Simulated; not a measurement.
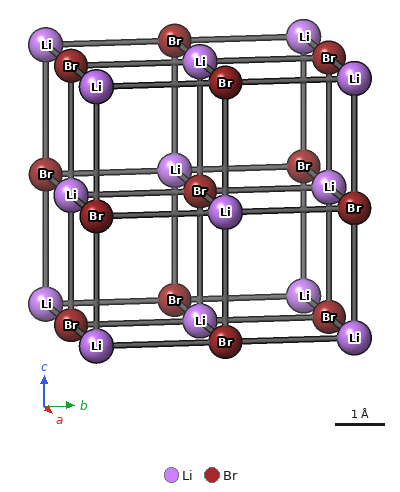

The input geometry (ball-and-stick view of the cell 4 times as large as that of the calculation, set on its symmetry axes, seen slightly off an axis).

**LiBr: elastic-constant calculation**

The run: elastic-constant calculation of LiBr (Fm-3m, 2 atoms in the cell). Method and program: DFT, PBEsol, PAW with the program's default frozen-core files, scalar-relativistic; elastic constants from stresses of strained cells, no spin polarisation.

The structure derives from an entry of the Crystallography Open Database. It belongs to a series of runs on one base structure; here: ions clamped, PAW files.

### The program's output
```
Engine: dft, x86_64-unknown-linux-gnu
Pseudopotentials: kind: paw
Pseudopotential: Li, paw, valence charge 3, recommended cutoff 420 eV (normal), Li.paw
Pseudopotential: Br, paw, valence charge 7, recommended cutoff 420 eV (normal), Br.paw
Functional definition: PBEsol
  exchange = pbesol_x
  correlation = pbesol_c
Crystal: 2 atoms, lattice volume = 39.635 Å³
Basis set: ecut = 420 eV, 749 PW (Γ)
Bands: 9, of which v1, the nominal top of the filled ones, is band 5 counted from 1 (4 counted from 0)
Symmetry: 48 space group operations
Space group: Fm-3m (ITA 225), of the structure as read, at distance tolerance 3.4e-5 Å
k-points: 29 of 512
Non-local potential: Li, projectors of the file, l = 0: 3, l = 1: 2, l = 2: 1
Non-local potential: Br, projectors of the file, l = 0: 2, l = 1: 2, l = 2: 2
PAW form: soft (Blöchl's): semilocal exchange-correlation on the pseudo side does not see the compensation charge
PAW frozen core: Br, regenerated for the run's functional, and the local potential with it (the file was generated under x = pbe(κ = 0.804, μ = 0.2195149727645171), c = pbe(β = 0.06672455060314922))
PAW one-centre angular grid: Li, 110 points (default); XC on 64 Gauss nodes
PAW one-centre angular grid: Br, 110 points (default); XC on 64 Gauss nodes
Initial density: superposition of atomic densities (neutral atoms: chi_scale 0, normalization atom), corrected by the library's trained network
Initial wavefunctions: pseudopotential atomic-orbital guess
Functional: x = pbesol(κ = 0.804, μ = 0.12345679012345678), c = pbesol(β = 0.046)
SCF iter   1: F=—  HF=-2942.588314 eV  |F-HF|=—  |Δ(HF+E_count)|=         —  Δρ=2.33e-3  dr2=2.85e-3  ethr=1.77e-3  ⟨swp⟩=5.6  Hψ=1617  notcnv=0  defer=51
preconditioner: auto → none  [insulator: Δε(μ)=4.970 eV  Ē_g=13.060 eV  n_scr=8 (ndim 8)  ℏωp=16.7 eV  f_vac=0.000  ε∞_Penn≈2.6]
SCF iter   2: F=—  HF=-2942.587300 eV  |F-HF|=—  |Δ(HF+E_count)|=   1.01e-3  Δρ=8.89e-4  dr2=2.00e-4  ethr=2.85e-5  ⟨swp⟩=2.3  Hψ=672  notcnv=0  defer=53
SCF iter   3: F=—  HF=-2942.587264 eV  |F-HF|=—  |Δ(HF+E_count)|=   3.55e-5  Δρ=2.33e-4  dr2=1.72e-5  ethr=2.00e-6  ⟨swp⟩=2.0  Hψ=435  notcnv=0  defer=53
SCF iter   4: F=—  HF=-2942.587268 eV  |F-HF|=—  |Δ(HF+E_count)|=   4.19e-6  Δρ=3.93e-5  dr2=3.40e-7  ethr=1.72e-7  ⟨swp⟩=2.0  Hψ=407  notcnv=0  defer=47
SCF iter   5: F=—  HF=-2942.587268 eV  |F-HF|=—  |Δ(HF+E_count)|=   1.46e-7  Δρ=1.78e-6  dr2=7.65e-10  ethr=3.40e-9  ⟨swp⟩=2.8  Hψ=431  notcnv=0  defer=11
SCF iter   6: F=—  HF=-2942.587268 eV  |F-HF|=—  |Δ(HF+E_count)|=  2.86e-10  Δρ=2.50e-7  dr2=1.36e-11  ethr=7.65e-12  ⟨swp⟩=2.0  Hψ=377  notcnv=0  defer=11
SCF iter   7: F=-2942.587268 eV  HF=-2942.587268 eV  |F-HF|=0.00e0  |Δ(HF+E_count)|=  1.00e-11  Δρ=8.45e-9  dr2=1.27e-14  ethr=1.00e-12  ⟨swp⟩=6.4  Hψ=1658  notcnv=0
SCF 1 converged in 7 iterations: F = -2942.587268 eV  dr2 = 1.27e-14
  greatest PAW one-centre occupation: 0.999 electrons in one spin orbital (limit 2), on the Li atom at site 0 (counted from 0), in its partial waves of l = 0
Crystal: 2 atoms, lattice volume = 39.436 Å³
Symmetry: 16 space group operations
k-points: 59 of 512
Initial density: handed on by an earlier stage of this run
Initial wavefunctions: those handed on with the density
iter 1 solved again at ethr=1.45e-7 eV; its pass at ethr=3.10e-3 eV (dr2=1.45e-5 eV) is discarded
SCF iter   1: F=—  HF=-2942.587135 eV  |F-HF|=—  |Δ(HF+E_count)|=         —  Δρ=1.99e-4  dr2=2.11e-5  ethr=1.45e-7  ⟨swp⟩=3.0  Hψ=4025  notcnv=0  defer=116
preconditioner: auto → none  [insulator: Δε(μ)=4.998 eV  Ē_g=13.103 eV  n_scr=8 (ndim 8)  ℏωp=16.7 eV  f_vac=0.000  ε∞_Penn≈2.6]
SCF iter   2: F=—  HF=-2942.587130 eV  |F-HF|=—  |Δ(HF+E_count)|=   4.47e-6  Δρ=8.85e-5  dr2=3.71e-6  ethr=1.45e-7  ⟨swp⟩=2.0  Hψ=766  notcnv=0  defer=77
SCF iter   3: F=—  HF=-2942.587131 eV  |F-HF|=—  |Δ(HF+E_count)|=   4.57e-7  Δρ=1.69e-5  dr2=1.08e-7  ethr=3.71e-8  ⟨swp⟩=2.0  Hψ=767  notcnv=0  defer=10
SCF iter   4: F=—  HF=-2942.587129 eV  |F-HF|=—  |Δ(HF+E_count)|=   1.40e-6  Δρ=4.63e-6  dr2=5.46e-9  ethr=1.08e-9  ⟨swp⟩=2.3  Hψ=728  notcnv=0  defer=3
SCF iter   5: F=—  HF=-2942.587129 eV  |F-HF|=—  |Δ(HF+E_count)|=   1.88e-9  Δρ=3.90e-7  dr2=3.89e-11  ethr=5.46e-11  ⟨swp⟩=2.5  Hψ=806  notcnv=0  defer=3
SCF iter   6: F=—  HF=-2942.587129 eV  |F-HF|=—  |Δ(HF+E_count)|=  2.46e-11  Δρ=3.85e-8  dr2=3.39e-13  ethr=3.89e-13 (applied; sched 1.00e-12)  ⟨swp⟩=2.3  Hψ=810  notcnv=0  defer=3
SCF iter   7: F=-2942.587129 eV  HF=-2942.587129 eV  |F-HF|=0.00e0  |Δ(HF+E_count)|=  4.55e-13  Δρ=3.26e-9  dr2=1.79e-15  ethr=1.00e-12  ⟨swp⟩=5.0  Hψ=1786  notcnv=0
SCF 2 converged in 7 iterations: F = -2942.587129 eV  dr2 = 1.79e-15
Crystal: 2 atoms, lattice volume = 39.833 Å³
iter 1 solved again at ethr=1.64e-10 eV; its pass at ethr=3.10e-3 eV (dr2=1.64e-8 eV) is discarded
SCF iter   1: F=—  HF=-2942.587086 eV  |F-HF|=—  |Δ(HF+E_count)|=         —  Δρ=1.59e-5  dr2=1.44e-8  ethr=1.64e-10  ⟨swp⟩=3.2  Hψ=3877  notcnv=0  defer=60
preconditioner: auto → none  [insulator: Δε(μ)=4.950 eV  Ē_g=13.055 eV  n_scr=8 (ndim 8)  ℏωp=16.6 eV  f_vac=0.000  ε∞_Penn≈2.6]
SCF iter   2: F=—  HF=-2942.587087 eV  |F-HF|=—  |Δ(HF+E_count)|=   4.94e-7  Δρ=7.80e-6  dr2=2.35e-9  ethr=1.44e-10  ⟨swp⟩=1.6  Hψ=671  notcnv=0  defer=60
SCF iter   3: F=—  HF=-2942.587087 eV  |F-HF|=—  |Δ(HF+E_count)|=   1.63e-7  Δρ=1.02e-6  dr2=5.02e-11  ethr=2.35e-11  ⟨swp⟩=2.2  Hψ=774  notcnv=0  defer=60
SCF iter   4: F=—  HF=-2942.587087 eV  |F-HF|=—  |Δ(HF+E_count)|=   2.48e-9  Δρ=2.77e-7  dr2=2.49e-12  ethr=5.02e-13 (applied; sched 1.00e-12)  ⟨swp⟩=2.2  Hψ=741  notcnv=0  defer=60
SCF iter   5: F=-2942.587087 eV  HF=-2942.587087 eV  |F-HF|=9.09e-13  |Δ(HF+E_count)|=  2.00e-10  Δρ=2.02e-8  dr2=1.90e-14  ethr=1.00e-12  ⟨swp⟩=4.0  Hψ=2255  notcnv=0
SCF 3 converged in 5 iterations: F = -2942.587087 eV  dr2 = 1.90e-14
Crystal: 2 atoms, lattice volume = 39.634 Å³
Symmetry: 8 space group operations
k-points: 95 of 512
iter 1 solved again at ethr=7.56e-8 eV; its pass at ethr=3.10e-3 eV (dr2=7.56e-6 eV) is discarded
SCF iter   1: F=—  HF=-2942.587210 eV  |F-HF|=—  |Δ(HF+E_count)|=         —  Δρ=7.55e-5  dr2=9.87e-7  ethr=7.56e-8  ⟨swp⟩=3.0  Hψ=6432  notcnv=0  defer=179
preconditioner: auto → none  [insulator: Δε(μ)=4.966 eV  Ē_g=13.080 eV  n_scr=8 (ndim 8)  ℏωp=16.7 eV  f_vac=0.000  ε∞_Penn≈2.6]
SCF iter   2: F=—  HF=-2942.587210 eV  |F-HF|=—  |Δ(HF+E_count)|=   1.43e-7  Δρ=3.79e-5  dr2=2.17e-7  ethr=9.87e-9  ⟨swp⟩=2.1  Hψ=1303  notcnv=0  defer=103
SCF iter   3: F=—  HF=-2942.587210 eV  |F-HF|=—  |Δ(HF+E_count)|=   4.02e-7  Δρ=2.97e-6  dr2=1.52e-9  ethr=2.17e-9  ⟨swp⟩=2.4  Hψ=1270  notcnv=0  defer=104
SCF iter   4: F=—  HF=-2942.587210 eV  |F-HF|=—  |Δ(HF+E_count)|=   3.06e-9  Δρ=3.47e-7  dr2=4.55e-11  ethr=1.52e-11  ⟨swp⟩=2.1  Hψ=1316  notcnv=0  defer=104
SCF iter   5: F=—  HF=-2942.587210 eV  |F-HF|=—  |Δ(HF+E_count)|=  1.05e-11  Δρ=9.33e-8  dr2=2.68e-12  ethr=4.55e-13 (applied; sched 1.00e-12)  ⟨swp⟩=2.0  Hψ=1202  notcnv=0  defer=104
SCF iter   6: F=-2942.587210 eV  HF=-2942.587210 eV  |F-HF|=4.55e-13  |Δ(HF+E_count)|=  1.36e-12  Δρ=1.10e-8  dr2=4.02e-14  ethr=1.00e-12  ⟨swp⟩=4.0  Hψ=3582  notcnv=0
SCF 4 converged in 6 iterations: F = -2942.587210 eV  dr2 = 4.02e-14
iter 1 solved again at ethr=9.00e-12 eV; its pass at ethr=3.10e-3 eV (dr2=9.00e-10 eV) is discarded
SCF iter   1: F=—  HF=-2942.587211 eV  |F-HF|=—  |Δ(HF+E_count)|=         —  Δρ=8.93e-6  dr2=9.12e-10  ethr=9.00e-12  ⟨swp⟩=3.6  Hψ=6456  notcnv=0  defer=97
SCF iter   2: F=—  HF=-2942.587211 eV  |F-HF|=—  |Δ(HF+E_count)|=   1.51e-7  Δρ=4.47e-6  dr2=2.28e-10  ethr=9.00e-12  ⟨swp⟩=1.0  Hψ=855  notcnv=0  defer=97
SCF iter   3: F=-2942.587211 eV  HF=-2942.587211 eV  |F-HF|=9.09e-13  |Δ(HF+E_count)|=   5.04e-8  Δρ=2.20e-8  dr2=4.27e-14  ethr=1.00e-12  ⟨swp⟩=4.5  Hψ=3855  notcnv=0
SCF 5 converged in 3 iterations: F = -2942.587211 eV  dr2 = 4.27e-14
SCF converged after 7 iterations
Free energy (F): -2942.587268 eV
Harris-Foulkes:  -2942.587268 eV  (|F-HF|=0.00e0)
Internal energy: -2942.587268 eV  (E = F + TS)
E sigma→0 (E₀):  -2942.587268 eV
Fermi energy:    2.395221 eV
--- Per-component energies (eV) ---
  E_band       = -98.167100
  E_kinetic    = 155.978482
  E_local      = -302.652025  (includes V_loc(G=0)·N_el)
  E_nonlocal   = 37.529293
  E_hartree    = 76.557136
  E_xc         = -273.029147
  E_vxc        = -118.754426  (∫ρ·V_xc dr)
  E_paw        = -2222.426639  (= ΣΔE_a)
  E_vpaw       = -23.382713  (= ΣTr[D̂ρ^β])
  E_aug_tail   = 0.000018  (compensation charges beyond the density's cutoff)
  E_ewald      = -414.636656
  E_core_change = 0.092270  (= ΣΔE_core)
  E_smearing   = -0.000000  (= −TS)
  E_closure    = -0.000000  (closes the sum)
  Σ components = -2942.587268   (vs F -2942.587268, Δ=0.00e0)
--- Forces (eV/Å), atoms counted from 1 ---
  atom   1  Li    -0.00000000     0.00000000    -0.00000000
  atom   2  Br     0.00000000    -0.00000000    -0.00000000
  max |Σ_I F_I| component: 4.59e-30 eV/Å
--- Stress (GPa, compression-positive) ---
       -0.019872       0.000000       0.000000
        0.000000      -0.019872      -0.000000
        0.000000       0.000000      -0.019872
  P = ⅓ Tr σ = -0.0199 GPa (-0.199 kbar)
--- Band table (eV; the first three rows and the last of 29) ---
  k-point 0: bands = ["-41.2387", "-11.2375", "2.3952", "2.3952", "2.3952", "7.3780", "12.8344", "12.8344", "12.8344"]
  k-point 1: bands = ["-41.2385", "-11.1661", "1.7531", "2.3480", "2.3480", "7.9223", "12.0917", "12.7020", "12.7020"]
  k-point 2: bands = ["-41.2380", "-10.9842", "0.5666", "2.2412", "2.2412", "8.3420", "11.5671", "11.5671", "12.2072"]
  k-point 28: bands = ["-41.2368", "-10.4835", "0.0325", "0.0325", "1.1426", "10.5098", "10.9709", "11.8490", "11.8490"]
--- Elastic constants: 2 strain directions × 2 members + reference (group order 48) ---
  dense FFT box of the reference and of every strained cell: 27×27×27
  strains applied: 11, 23; error gains: componentwise 1.00 (the most a stress slope's error grows in a printed constant), spectral 1.73 (1 for all six strains in a standard setting)
  C = ∂σ_k/∂η_j (tension-positive GPa; Voigt order 11 22 33 23 13 12):
        52.290     16.993     16.993      0.000     -0.000     -0.000
        16.993     52.290     16.993     -0.000      0.000     -0.000
        16.993     16.993     52.290     -0.000      0.000      0.000
        -0.000      0.000      0.000     19.807      0.000     -0.000
        -0.000     -0.000      0.000     -0.000     19.807      0.000
        -0.000      0.000      0.000     -0.000      0.000     19.807
  reference stress σ⁰ (GPa):      0.020      0.020      0.020      0.000     -0.000     -0.000
  C* (energy form; C + prestress term) asymmetry max|C*_kj − C*_jk| = 3.553e-15 GPa — a small one proves nothing (zero by symmetry where the batch's group is 432, −43m or m−3m); a large one is finite-difference/SCF noise where every solve meets its electron count
  moduli (Voigt/Reuss/Hill, GPa): K = 28.76/28.76/28.76   G = 18.94/18.88/18.91   E = 46.54   ν = 0.230
  mechanically stable: yes (min eigenvalue of sym C = 19.81 GPa)
  strain η (Voigt 11):  stress-route row diagonal C_11 = 52.29 GPa, energy-path curvature d²(F+E_count+ΔE)/dδ²/Ω₀ = 52.27 GPa
         δ    σ_11 (GPa)             F (eV)   n_scf  n_hpsi   n_pw
    -5.000e-3      -0.2497       -2942.5871291       7   10524    782
     5.000e-3       0.2732       -2942.5870869       5    9168    789
  strain η (Voigt 23):  stress-route row diagonal C_44 = 19.81 GPa, energy-path curvature d²(F+E_count+ΔE)/dδ²/Ω₀ = 19.79 GPa
         δ    σ_23 (GPa)             F (eV)   n_scf  n_hpsi   n_pw
    -5.000e-3      -0.0992       -2942.5872103       6   16455    786
     5.000e-3       0.0989       -2942.5872108       3   12526    786
```

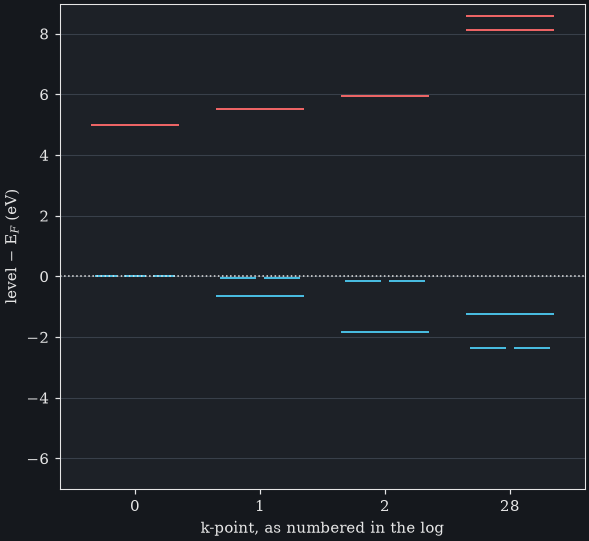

Kohn–Sham levels near the Fermi level (dotted) at the few k-points that the log prints; levels within 0.02 eV of each other stand side by side. Among these points the highest filled and lowest empty levels are 4.98 eV apart, which is the gap on the mesh.

This output came from the following input.

### The input
```yaml
crystal:
  lattice:
    - [0.0, 2.70612637116, 2.70612637116]
    - [2.70612637116, 0.0, 2.70612637116]
    - [2.70612637116, 2.70612637116, 0.0]
  atoms:
    - { symbol: Li, position: [0.0, 0.0, 0.0] }
    - { symbol: Br, position: [0.5, 0.5, 0.5] }
kpoints:
  mp_grid: { grid: [8, 8, 8] }
scf:
  occupations: { method: fixed }
hamiltonian:
  xc: pbesol
  pseudopotentials: { kind: paw }
elastic:
  mode: clamped_ion
  stencil: two_point
  amplitude: 0.005
```

Command:
```bash
dft run input.yaml --threads 1 --pin off --max-ram 2048MiB --backend cpu --events-out ev --progress --plain --runs-dir out
```

### Key numbers

```json
{"quantity": "outcome", "value": "converged"}
{"quantity": "space group (tolerance 0.01 Å)", "value": "Fm-3m (225)"}
{"quantity": "electrons treated", "value": "10"}
{"quantity": "free energy", "value": "−2942.5873 eV"}
{"quantity": "Fermi energy", "value": "2.395 eV"}
{"quantity": "gap on the k-point mesh", "value": "4.98 eV"}
{"quantity": "pressure", "value": "−0.02 GPa"}
{"quantity": "largest force (length of the vector)", "value": "under 0.001 eV/Å"}
{"quantity": "hardware", "value": "1 thread of Intel Xeon (Granite Rapids), 64 GiB of memory available, shared host"}
{"quantity": "wall time", "value": "4.1 s"}
{"quantity": "peak memory", "value": "0.34 GiB"}
```
